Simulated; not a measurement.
**LuSe: geometry relaxation**

- system: LuSe (Fm-3m, 2 atoms in the cell)
- method: DFT, PBE, PAW with the program's default frozen-core files, scalar-relativistic, no spin polarisation

The structure derives from an entry of the Crystallography Open Database. It belongs to a series of runs on one base structure; here: reactant 1 relaxed, PAW files.

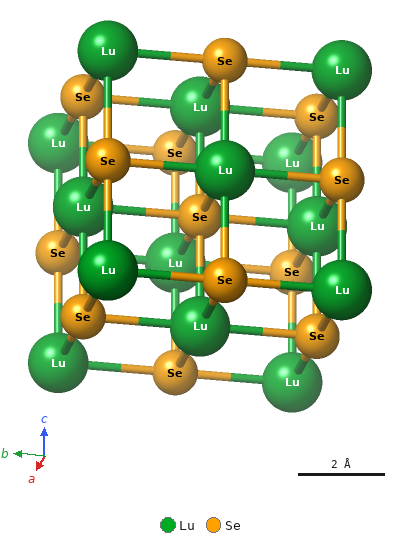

*The starting structure (ball-and-stick view of the cell 4 times as large as that of the calculation, set on its symmetry axes, seen at an oblique angle).*

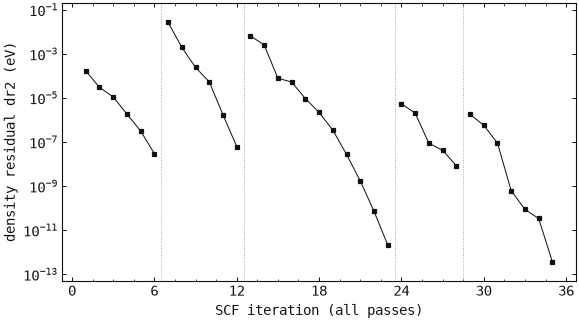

*Convergence of the self-consistent field: density residual dr2 against the SCF iteration. The dotted lines part the SCF passes of the relaxation: geometry steps, rejected trials and re-solves on a re-selected basis.*

The 5 passes take 5 to 11 iterations each, 35 in all.

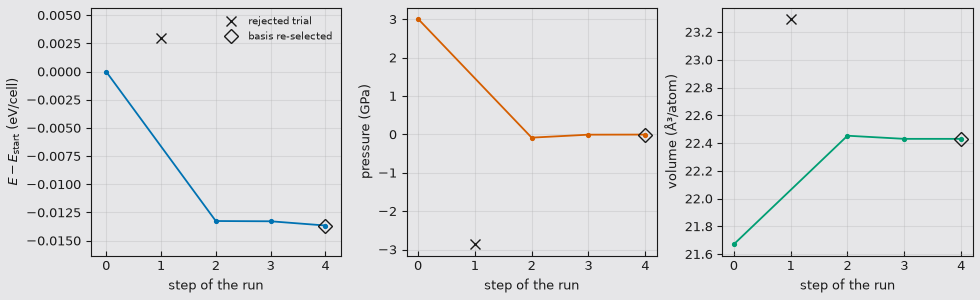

*Progress of the relaxation, step by step (the first geometry is step 0 here and step 1 in the log).*

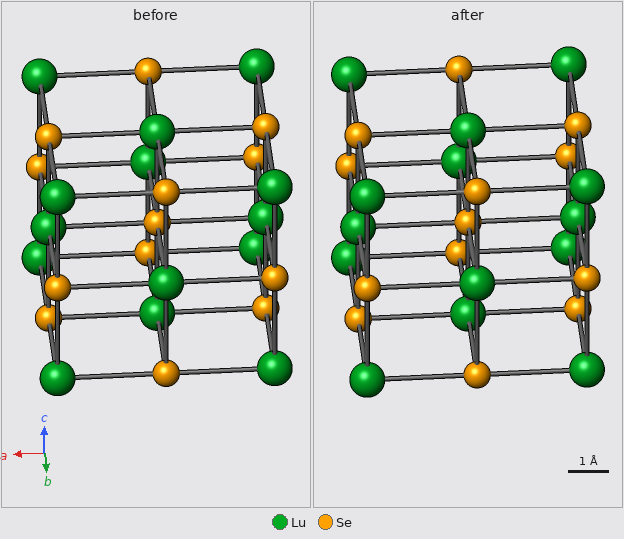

*Before (left) and after (right) the relaxation, at one scale (ball-and-stick view of the cell 4 times as large as that of the calculation, set on its symmetry axes, seen at an oblique angle).*

Over 3 geometry steps the energy falls by 13.3 meV per cell of the calculation. All forces vanish by symmetry, so only the cell relaxes. Pressure: 3.01 GPa at the start and 0.00 GPa at the end. The line search rejected the trial step at point 1 (counted from 0) and went back. The atoms keep their places relative to the cell (all moves are under 0.005 Å). The drawn cell changes as follows: a = b = c 5.576 → 5.640 Å (+1.2 %); the volume changes by +3.5 %. Among the contacts that change: Lu1–Se2 2.788 → 2.820 Å. The space group stays Fm-3m (No. 225). A last SCF at the same geometry on a re-selected plane-wave basis shifts the energy by −0.4 meV per cell of the calculation. (Atoms are counted from 1 in the order of the input.)

These pictures come from the run below.

The input
```yaml
crystal:
  lattice:
    - [0.0, 2.788, 2.788]
    - [2.788, 0.0, 2.788]
    - [2.788, 2.788, 0.0]
  atoms:
    - { symbol: Lu, position: [0.0, 0.0, 0.0] }
    - { symbol: Se, position: [0.5, 0.5, 0.5] }
kpoints:
  mp_grid: { grid: [9, 9, 9] }
scf:
  occupations: { method: fermi_dirac, width: 0.02 }
hamiltonian:
  xc: pbe
  pseudopotentials: { kind: paw }
output:
  forces: true
  stress: true
  eigenvalues: true
relax:
  f_tol: 0.005
  max_steps: 50
  cell: {}
```

Command:
```bash
dft run input.yaml --threads 2 --pin off --max-ram 5120MiB --backend cpu --events-out ev --progress --plain --runs-dir out
```

Output
```
Engine: dft, x86_64-unknown-linux-gnu
Pseudopotentials: kind: paw
Pseudopotential: Lu, paw, valence charge 25, recommended cutoff 420 eV (normal), Lu.paw
Pseudopotential: Se, paw, valence charge 16, recommended cutoff 420 eV (normal), Se.paw
Functional definition: PBE
  parameter kappa = 0.804
  parameter beta = 0.06672455060314922
  exchange = pbe_x(kappa = kappa, mu = beta*pi^2/3)
  correlation = pbe_c(beta = beta)
Crystal: 2 atoms, lattice volume = 43.342 Å³
Basis set: ecut = 420 eV, 869 PW (Γ), exchange–correlation on 54×54×54 points (8 copies of the dense FFT grid, shifted against one another)
Bands: 25, of which v1, the nominal top of the filled ones, is band 21 counted from 1 (20 counted from 0)
Symmetry: 48 space group operations
Space group: Fm-3m (ITA 225), of the structure as read, at distance tolerance 3.5e-5 Å
k-points: 35 of 729
Non-local potential: Lu, projectors of the file, l = 0: 3, l = 1: 2, l = 2: 2, l = 3: 3
Non-local potential: Se, projectors of the file, l = 0: 2, l = 1: 2, l = 2: 3, l = 3: 1
PAW form: soft (Blöchl's): semilocal exchange-correlation on the pseudo side does not see the compensation charge
PAW one-centre angular grid: Lu, 590 points (default); XC on 64 Gauss nodes
PAW one-centre angular grid: Se, 590 points (default); XC on 64 Gauss nodes
Initial density: superposition of atomic densities (neutral atoms: chi_scale 0, normalization atom), corrected by the library's trained network
Initial wavefunctions: pseudopotential atomic-orbital guess
Functional: x = pbe(κ = 0.804, μ = 0.2195149727645171), c = pbe(β = 0.06672455060314922)
SCF iter   1: F=—  HF=-20204.545122 eV  |F-HF|=—  |Δ(HF+E_count)|=         —  Δρ=9.33e-4  dr2=1.69e-4  ethr=1.77e-3  ⟨swp⟩=5.3  Hψ=4210  notcnv=0
preconditioner: auto → none  [insulator: Δε(μ)=0.161 eV  Ē_g=13.449 eV  σ=0.020 eV  W_gap=0.55  n_scr=14 (ndim 8)  ℏωp=30.4 eV  f_vac=0.000  D(μ)=2.39/eV (n_scr^D=14)  ε∞_Penn≈6.1]
SCF iter   2: F=—  HF=-20204.542828 eV  |F-HF|=—  |Δ(HF+E_count)|=   2.29e-3  Δρ=4.28e-4  dr2=2.99e-5  ethr=4.13e-7  ⟨swp⟩=4.2  Hψ=3287  notcnv=0  defer=7
SCF iter   3: F=—  HF=-20204.542832 eV  |F-HF|=—  |Δ(HF+E_count)|=   4.45e-6  Δρ=2.36e-4  dr2=1.11e-5  ethr=7.29e-8  ⟨swp⟩=3.0  Hψ=1959  notcnv=0  defer=7
SCF iter   4: F=—  HF=-20204.542836 eV  |F-HF|=—  |Δ(HF+E_count)|=   4.00e-6  Δρ=1.00e-4  dr2=1.85e-6  ethr=2.70e-8  ⟨swp⟩=2.9  Hψ=1947  notcnv=0  defer=7
SCF iter   5: F=—  HF=-20204.542839 eV  |F-HF|=—  |Δ(HF+E_count)|=   2.90e-6  Δρ=3.81e-5  dr2=3.14e-7  ethr=4.50e-9  ⟨swp⟩=2.0  Hψ=1449  notcnv=0  defer=7
SCF iter   6: F=-20204.542840 eV  HF=-20204.542840 eV  |F-HF|=2.26e-9  |Δ(HF+E_count)|=   4.17e-7  Δρ=1.74e-5  dr2=2.96e-8  ethr=2.44e-10  ⟨swp⟩=9.0  Hψ=5617  notcnv=0
SCF 1 converged in 6 iterations: F = -20204.542840 eV  dr2 = 2.96e-8
  greatest PAW one-centre occupation: 1.000 electrons in one spin orbital (limit 2), on the Se atom at site 1 (counted from 0), in its partial waves of l = 2
relax step   1: F+E_penalty+E_count = -20204.54283970 eV  Δ(F+E_penalty+E_count) = +0.000e0 eV  max|allowed force component| = 1.315e-31 eV/Å  Δτ_max = 0.0000 Å  P = +3.012 GPa  Ω = 43.342 Å³  (6 SCF iters, dr2 threshold 1.00e-7 eV, accepted)
Crystal: 2 atoms, lattice volume = 46.590 Å³
Basis set: ecut = 420 eV, 941 PW (Γ), exchange–correlation on 54×54×54 points (8 copies of the dense FFT grid, shifted against one another)
Initial density: handed on by an earlier stage of this run
Initial wavefunctions: those handed on with the density
iter 1 solved again at ethr=6.29e-5 eV; its pass at ethr=3.10e-3 eV (dr2=2.58e-2 eV) is discarded
SCF iter   1: F=—  HF=-20204.550127 eV  |F-HF|=—  |Δ(HF+E_count)|=         —  Δρ=5.40e-3  dr2=2.68e-2  ethr=6.29e-5  ⟨swp⟩=2.3  Hψ=6887  notcnv=0
preconditioner: auto → none  [insulator: Δε(μ)=0.058 eV  Ē_g=13.243 eV  σ=0.020 eV  W_gap=0.50  n_scr=14 (ndim 8)  ℏωp=29.3 eV  f_vac=0.000  D(μ)=1.76/eV (n_scr^D=14)  ε∞_Penn≈5.9]
SCF iter   2: F=—  HF=-20204.540691 eV  |F-HF|=—  |Δ(HF+E_count)|=   9.44e-3  Δρ=2.26e-3  dr2=1.96e-3  ethr=6.29e-5  ⟨swp⟩=4.0  Hψ=1767  notcnv=0
SCF iter   3: F=—  HF=-20204.539894 eV  |F-HF|=—  |Δ(HF+E_count)|=   7.98e-4  Δρ=7.43e-4  dr2=2.42e-4  ethr=4.78e-6  ⟨swp⟩=3.9  Hψ=2793  notcnv=0  defer=7
SCF iter   4: F=—  HF=-20204.539845 eV  |F-HF|=—  |Δ(HF+E_count)|=   4.90e-5  Δρ=4.68e-4  dr2=5.34e-5  ethr=5.91e-7  ⟨swp⟩=3.1  Hψ=2094  notcnv=0  defer=7
SCF iter   5: F=—  HF=-20204.539822 eV  |F-HF|=—  |Δ(HF+E_count)|=   2.25e-5  Δρ=6.70e-5  dr2=1.70e-6  ethr=1.30e-7  ⟨swp⟩=3.0  Hψ=2026  notcnv=0  defer=7
SCF iter   6: F=-20204.539821 eV  HF=-20204.539821 eV  |F-HF|=1.59e-8  |Δ(HF+E_count)|=   1.13e-6  Δρ=1.69e-5  dr2=6.23e-8  ethr=4.88e-10  ⟨swp⟩=10.8  Hψ=6398  notcnv=0
SCF 2 converged in 6 iterations: F = -20204.539821 eV  dr2 = 6.23e-8
relax step   2: F+E_penalty+E_count = -20204.53982115 eV  Δ(F+E_penalty+E_count) = +3.019e-3 eV  max|allowed force component| = 3.155e-30 eV/Å  Δτ_max = 0.0000 Å  P = -2.864 GPa  Ω = 46.590 Å³  energy of the carried Pulay correction = -7.712e-4 eV  (6 SCF iters, dr2 threshold 2.00e-7 eV, rejected (line search))
Crystal: 2 atoms, lattice volume = 44.906 Å³
Basis set: ecut = 420 eV, 893 PW (Γ), exchange–correlation on 54×54×54 points (8 copies of the dense FFT grid, shifted against one another)
iter 1 solved again at ethr=1.62e-5 eV; its pass at ethr=3.10e-3 eV (dr2=6.66e-3 eV) is discarded
SCF iter   1: F=—  HF=-20204.558593 eV  |F-HF|=—  |Δ(HF+E_count)|=         —  Δρ=2.72e-3  dr2=6.53e-3  ethr=1.62e-5  ⟨swp⟩=2.4  Hψ=6008  notcnv=0
preconditioner: auto → Kerker (q_TF=auto, 2.687 Å⁻¹)  [metal: Δε(μ)=0.024 eV  Ē_g=13.394 eV  σ=0.020 eV  W_gap=0.29  n_scr=14 (ndim 8)  ℏωp=29.8 eV  f_vac=0.000  D(μ)=2.31/eV (n_scr^D=14)]
SCF iter   2: F=—  HF=-20204.557015 eV  |F-HF|=—  |Δ(HF+E_count)|=   1.58e-3  Δρ=1.66e-3  dr2=2.53e-3  ethr=1.59e-5  ⟨swp⟩=2.6  Hψ=1216  notcnv=0
SCF iter   3: F=—  HF=-20204.556136 eV  |F-HF|=—  |Δ(HF+E_count)|=   8.79e-4  Δρ=4.21e-4  dr2=7.80e-5  ethr=6.16e-6  ⟨swp⟩=3.1  Hψ=1706  notcnv=0
SCF iter   4: F=—  HF=-20204.556101 eV  |F-HF|=—  |Δ(HF+E_count)|=   3.55e-5  Δρ=4.42e-4  dr2=5.27e-5  ethr=1.90e-7  ⟨swp⟩=3.3  Hψ=2214  notcnv=0
SCF iter   5: F=—  HF=-20204.556099 eV  |F-HF|=—  |Δ(HF+E_count)|=   1.41e-6  Δρ=1.36e-4  dr2=9.35e-6  ethr=1.29e-7  ⟨swp⟩=3.6  Hψ=1887  notcnv=0
SCF iter   6: F=—  HF=-20204.556099 eV  |F-HF|=—  |Δ(HF+E_count)|=   2.47e-7  Δρ=5.74e-5  dr2=2.20e-6  ethr=2.28e-8  ⟨swp⟩=2.7  Hψ=1748  notcnv=0
SCF iter   7: F=—  HF=-20204.556098 eV  |F-HF|=—  |Δ(HF+E_count)|=   1.14e-6  Δρ=2.15e-5  dr2=3.46e-7  ethr=5.37e-9  ⟨swp⟩=2.5  Hψ=1625  notcnv=0
SCF iter   8: F=—  HF=-20204.556098 eV  |F-HF|=—  |Δ(HF+E_count)|=   2.86e-8  Δρ=6.58e-6  dr2=2.75e-8  ethr=8.44e-10  ⟨swp⟩=2.5  Hψ=1689  notcnv=0
SCF iter   9: F=—  HF=-20204.556098 eV  |F-HF|=—  |Δ(HF+E_count)|=   1.62e-8  Δρ=1.70e-6  dr2=1.72e-9  ethr=6.71e-11  ⟨swp⟩=3.2  Hψ=2189  notcnv=0
SCF iter  10: F=—  HF=-20204.556098 eV  |F-HF|=—  |Δ(HF+E_count)|=  6.33e-10  Δρ=3.64e-7  dr2=7.27e-11  ethr=4.20e-12  ⟨swp⟩=2.5  Hψ=1750  notcnv=0
SCF iter  11: F=-20204.556098 eV  HF=-20204.556098 eV  |F-HF|=7.28e-12  |Δ(HF+E_count)|=  2.18e-11  Δρ=7.30e-8  dr2=2.16e-12  ethr=1.00e-12  ⟨swp⟩=8.8  Hψ=6296  notcnv=0
SCF 3 converged in 11 iterations: F = -20204.556098 eV  dr2 = 2.16e-12
relax step   3: F+E_penalty+E_count = -20204.55609766 eV  Δ(F+E_penalty+E_count) = -1.326e-2 eV  max|allowed force component| = 5.259e-30 eV/Å  Δτ_max = 0.0000 Å  P = -0.085 GPa  Ω = 44.906 Å³  energy of the carried Pulay correction = -3.784e-4 eV  (11 SCF iters, accepted)
Crystal: 2 atoms, lattice volume = 44.861 Å³
iter 1 solved again at ethr=1.34e-8 eV; its pass at ethr=3.10e-3 eV (dr2=5.49e-6 eV) is discarded
SCF iter   1: F=—  HF=-20204.556124 eV  |F-HF|=—  |Δ(HF+E_count)|=         —  Δρ=7.92e-5  dr2=5.39e-6  ethr=1.34e-8  ⟨swp⟩=3.0  Hψ=5453  notcnv=0
preconditioner: auto → Kerker (q_TF=auto, 2.688 Å⁻¹)  [metal: Δε(μ)=0.014 eV  Ē_g=13.370 eV  σ=0.020 eV  W_gap=0.17  n_scr=14 (ndim 8)  ℏωp=29.9 eV  f_vac=0.000  D(μ)=2.25/eV (n_scr^D=14)]
SCF iter   2: F=—  HF=-20204.556122 eV  |F-HF|=—  |Δ(HF+E_count)|=   1.62e-6  Δρ=4.79e-5  dr2=2.05e-6  ethr=1.31e-8  ⟨swp⟩=2.0  Hψ=1062  notcnv=0
SCF iter   3: F=—  HF=-20204.556121 eV  |F-HF|=—  |Δ(HF+E_count)|=   6.80e-7  Δρ=1.34e-5  dr2=8.76e-8  ethr=5.01e-9  ⟨swp⟩=2.5  Hψ=1468  notcnv=0
SCF iter   4: F=—  HF=-20204.556121 eV  |F-HF|=—  |Δ(HF+E_count)|=   7.81e-8  Δρ=1.23e-5  dr2=4.17e-8  ethr=4.36e-11  ⟨swp⟩=9.6  Hψ=6062  notcnv=0
SCF iter   5: F=-20204.556121 eV  HF=-20204.556121 eV  |F-HF|=8.30e-9  |Δ(HF+E_count)|=   4.66e-9  Δρ=3.97e-6  dr2=8.44e-9  ethr=4.36e-11  ⟨swp⟩=4.0  Hψ=4981  notcnv=0
SCF 4 converged in 5 iterations: F = -20204.556121 eV  dr2 = 8.44e-9
relax step   4: F+E_penalty+E_count = -20204.55612141 eV  Δ(F+E_penalty+E_count) = -2.374e-5 eV  max|allowed force component| = 1.788e-29 eV/Å  Δτ_max = 0.0000 Å  P = -0.007 GPa  Ω = 44.861 Å³  energy of the carried Pulay correction = -3.676e-4 eV  (5 SCF iters, dr2 threshold 1.79e-8 eV, accepted)
Initial wavefunctions: pseudopotential atomic-orbital guess (no wavefunctions were taken with the density)
iter 1 solved again at ethr=4.50e-8 eV; its pass at ethr=3.10e-3 eV (dr2=1.85e-5 eV) is discarded
SCF iter   1: F=—  HF=-20204.555928 eV  |F-HF|=—  |Δ(HF+E_count)|=         —  Δρ=4.26e-4  dr2=1.79e-6  ethr=4.50e-8  ⟨swp⟩=5.8  Hψ=8055  notcnv=0
preconditioner: auto → Kerker (q_TF=auto, 2.688 Å⁻¹)  [metal: Δε(μ)=0.014 eV  Ē_g=13.369 eV  σ=0.020 eV  W_gap=0.18  n_scr=14 (ndim 8)  ℏωp=29.9 eV  f_vac=0.000  D(μ)=2.25/eV (n_scr^D=14)]
SCF iter   2: F=—  HF=-20204.556350 eV  |F-HF|=—  |Δ(HF+E_count)|=   4.22e-4  Δρ=2.17e-4  dr2=5.76e-7  ethr=4.37e-9  ⟨swp⟩=2.4  Hψ=1592  notcnv=0
SCF iter   3: F=—  HF=-20204.556470 eV  |F-HF|=—  |Δ(HF+E_count)|=   1.20e-4  Δρ=9.26e-5  dr2=8.85e-8  ethr=1.41e-9  ⟨swp⟩=2.5  Hψ=1763  notcnv=0
SCF iter   4: F=—  HF=-20204.556496 eV  |F-HF|=—  |Δ(HF+E_count)|=   2.65e-5  Δρ=2.64e-6  dr2=6.14e-10  ethr=2.16e-10  ⟨swp⟩=2.6  Hψ=1577  notcnv=0
SCF iter   5: F=—  HF=-20204.556496 eV  |F-HF|=—  |Δ(HF+E_count)|=   1.25e-8  Δρ=8.26e-7  dr2=8.73e-11  ethr=1.50e-12  ⟨swp⟩=3.0  Hψ=1990  notcnv=0
SCF iter   6: F=—  HF=-20204.556496 eV  |F-HF|=—  |Δ(HF+E_count)|=  3.64e-12  Δρ=3.73e-7  dr2=3.37e-11  ethr=1.00e-12  ⟨swp⟩=8.7  Hψ=6203  notcnv=0
SCF iter   7: F=-20204.556496 eV  HF=-20204.556496 eV  |F-HF|=7.28e-12  |Δ(HF+E_count)|=  1.60e-10  Δρ=5.38e-8  dr2=3.70e-13  ethr=1.00e-12  ⟨swp⟩=7.3  Hψ=5191  notcnv=0
SCF 5 converged in 7 iterations: F = -20204.556496 eV  dr2 = 3.70e-13
relax step   5: F+E_penalty+E_count = -20204.55649609 eV  Δ(F+E_penalty+E_count) = -3.747e-4 eV  max|allowed force component| = 9.203e-30 eV/Å  Δτ_max = 0.0000 Å  P = -0.005 GPa  Ω = 44.861 Å³  stress off target by 4.84e-3 GPa  SCF on the basis re-selected at this cell (its energy is not comparable with the rows above)  (7 SCF iters)
basis re-selected at this cell: Δ(F+E_penalty+E_count) = -3.747e-4 eV, ΔP = +0.003 GPa vs the last step (what re-selecting the basis moved, of the pressure what is left beyond the Pulay correction that the steps carried, after the strain that the cell walked since its last selection, with what the two solves' SCF thresholds leave and, on support functions, any second-order correction that the steps lacked; it is no measure of the basis error at this ecutwfc). This SCF's stress stands 4.84e-3 GPa from its target on what of the cell is left free (relax.cell.stress_tol is 5.00e-2 GPa) and its largest allowed force component is 9.20e-30 eV/Å (relax.f_tol is 5.00e-3 eV/Å): within both
SCF converged after 7 iterations
Free energy (F): -20204.556496 eV
Harris-Foulkes:  -20204.556496 eV  (|F-HF|=7.28e-12)
Internal energy: -20204.553925 eV  (E = F + TS)
E sigma→0 (E₀):  -20204.555210 eV
Entropy (-TS):   -0.002571 eV (-1.286 meV/atom)
Fermi energy:    15.714842 eV
--- Per-component energies (eV) ---
  E_band       = -284.637592
  E_kinetic    = 540.998392
  E_local      = -8675.078037  (includes V_loc(G=0)·N_el)
  E_nonlocal   = -20.294658
  E_hartree    = 3828.299031
  E_xc         = -324.699240
  E_vxc        = -359.690580  (∫ρ·V_xc dr)
  E_paw        = -9284.931854  (= ΣΔE_a)
  E_vpaw       = 572.829793  (= ΣTr[D̂ρ^β])
  E_aug_tail   = -0.000526  (compensation charges beyond the density's cutoff)
  E_ewald      = -6268.847033
  E_smearing   = -0.002571  (= −TS)
  E_closure    = -0.000000  (closes the sum)
  Σ components = -20204.556496   (vs F -20204.556496, Δ=0.00e0)
--- Forces (eV/Å), atoms counted from 1 ---
  atom   1  Lu     0.00000000    -0.00000000     0.00000000
  atom   2  Se    -0.00000000    -0.00000000    -0.00000000
  max |Σ_I F_I| component: 7.89e-30 eV/Å
--- Stress (GPa, compression-positive) ---
       -0.004840       0.000000      -0.000000
       -0.000000      -0.004840       0.000000
       -0.000000       0.000000      -0.004840
  P = ⅓ Tr σ = -0.0048 GPa (-0.048 kbar)
--- Band table (eV; the first three rows and the last of 35) ---
  k-point 0: bands = ["-41.7836", "-33.6763", "-33.6763", "-33.6642", "-33.6642", "-33.6642", "-12.4604", "-12.4604", "-12.4604", "-0.0881", "9.3246", "9.3246", "9.3246", "9.4420", "9.4785", "9.4785", "9.4785", "12.6435", "12.6435", "12.6435", "15.4898", "15.4898", "15.4898", "15.7075", "16.3573"]
  k-point 1: bands = ["-41.7832", "-33.6763", "-33.6763", "-33.6642", "-33.6641", "-33.6641", "-12.4802", "-12.4618", "-12.4618", "0.0308", "9.3048", "9.3330", "9.3330", "9.4445", "9.4741", "9.4741", "9.4787", "11.7282", "12.2525", "12.2525", "15.5449", "15.7391", "15.7391", "16.7118", "16.9388"]
  k-point 2: bands = ["-41.7819", "-33.6764", "-33.6764", "-33.6641", "-33.6641", "-33.6641", "-12.5295", "-12.4653", "-12.4653", "0.3497", "9.2054", "9.3590", "9.3590", "9.4508", "9.4636", "9.4636", "9.4792", "10.3477", "11.5450", "11.5450", "15.6984", "16.3480", "16.3480", "18.3054", "18.3054"]
  k-point 34: bands = ["-41.7785", "-33.6763", "-33.6760", "-33.6641", "-33.6640", "-33.6637", "-12.5620", "-12.5419", "-12.5110", "0.9456", "9.2706", "9.3836", "9.4079", "9.4507", "9.4517", "9.4623", "9.4764", "9.7624", "10.3036", "10.4212", "16.1812", "16.9628", "17.5903", "19.1248", "19.2547"]
--- Relaxed structure (4 steps of the walk, 3 accepted, 1 SCFs on fresh bases) ---
  F+E_penalty+E_count = -20204.55649609 eV   max|allowed force component| = 9.203e-30 eV/Å   (the final SCF, on the basis selected at the relaxed cell)
  cell:  # Å, volume = 44.8606 Å³
    - [2.0222257736575192e-34, 2.820190682686546, 2.820190682686546]
    - [2.820190682686546, 6.098523403769828e-34, 2.820190682686546]
    - [2.820190682686546, 2.820190682686546, 9.171669659212062e-34]
  atoms:
    - { symbol: Lu, position: [1.8815445496201397e-48, -1.8815445496201397e-48, -3.3540576754098144e-48] }
    - { symbol: Se, position: [0.5, 0.5, 0.5] }
```

Trajectory as extended XYZ (Å, eV, eV/Å), 5 frames, from step=1 to step=5
```
2
Lattice="0.0000 2.7880 2.7880 2.7880 0.0000 2.7880 2.7880 2.7880 0.0000" Properties=species:S:1:pos:R:3:forces:R:3 step=1 energy=-20204.54284 pressure_GPa=3.01
Lu    0.0000    0.0000    0.0000    0.0000   0.0000   0.0000
Se    2.7880    2.7880    2.7880    0.0000   0.0000   0.0000
2
Lattice="0.0000 2.8560 2.8560 2.8560 0.0000 2.8560 2.8560 2.8560 0.0000" Properties=species:S:1:pos:R:3:forces:R:3 step=2 energy=-20204.53982 pressure_GPa=-2.86 accepted=F
Lu    0.0000    0.0000    0.0000    0.0000   0.0000   0.0000
Se    2.8560    2.8560    2.8560    0.0000   0.0000   0.0000
2
Lattice="0.0000 2.8211 2.8211 2.8211 0.0000 2.8211 2.8211 2.8211 0.0000" Properties=species:S:1:pos:R:3:forces:R:3 step=3 energy=-20204.55610 pressure_GPa=-0.08
Lu    0.0000    0.0000    0.0000    0.0000   0.0000   0.0000
Se    2.8211    2.8211    2.8211    0.0000   0.0000   0.0000
2
Lattice="0.0000 2.8202 2.8202 2.8202 0.0000 2.8202 2.8202 2.8202 0.0000" Properties=species:S:1:pos:R:3:forces:R:3 step=4 energy=-20204.55612 pressure_GPa=-0.01
Lu    0.0000    0.0000    0.0000    0.0000   0.0000   0.0000
Se    2.8202    2.8202    2.8202    0.0000   0.0000   0.0000
2
Lattice="0.0000 2.8202 2.8202 2.8202 0.0000 2.8202 2.8202 2.8202 0.0000" Properties=species:S:1:pos:R:3:forces:R:3 step=5 energy=-20204.55650 pressure_GPa=-0.00
Lu    0.0000    0.0000    0.0000    0.0000   0.0000   0.0000
Se    2.8202    2.8202    2.8202    0.0000   0.0000   0.0000
```

Summary

- outcome: converged
- space group (tolerance 0.01 Å): Fm-3m (225)
- electrons treated: 41
- free energy: −20204.5565 eV
- Fermi energy: 15.715 eV
- pressure: 0.00 GPa
- final volume: 44.86 Å³
- largest force (length of the vector) at the end: under 0.001 eV/Å
- final cell: a = 3.988 Å, b = 3.988 Å, c = 3.988 Å, α = 60.00°, β = 60.00°, γ = 60.00°
- hardware: 2 threads of Intel Xeon (Granite Rapids), 96 GiB of memory available, shared host
- wall time: 4.7 s (CPU time 8.6 s)
- peak memory: 0.43 GiB
